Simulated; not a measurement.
# Magnons of MnIr

MnIr, tetragonal, space group P4/mmm (No. 123), a = 2.726 Å and c = 3.643 Å. Magnons computed with LDA, from exchange couplings between the atomic moments.

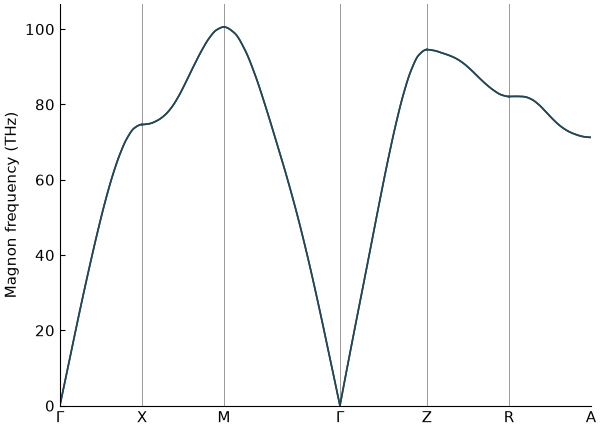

The order computed is antiferromagnetic, with moments of 2.64 μB on Mn. It is the lowest of the few orders that were tried for this material, which needn't be the order found in nature. Two branches, one for each magnetic atom of the cell and coinciding, reach up to 100.59 THz, at M. From Γ towards X the energy starts out roughly in proportion to the wavevector, as it should in an antiferromagnet. The path runs in the Brillouin zone of the magnetic cell, which is smaller than that of the crystal. The calculation is adiabatic: no gap from magnetic anisotropy, and no damping, which in a metal can wash out the upper branches.

Run time: 46 min on 2 threads of Arm Neoverse V1, shared host (SCF, exchange couplings and bands, from a saved state, LDA, spin-polarised, MnIr, 4 atoms, k-mesh 6×12×10, cutoff 420 eV). The earlier runs whose files it reads are not counted.
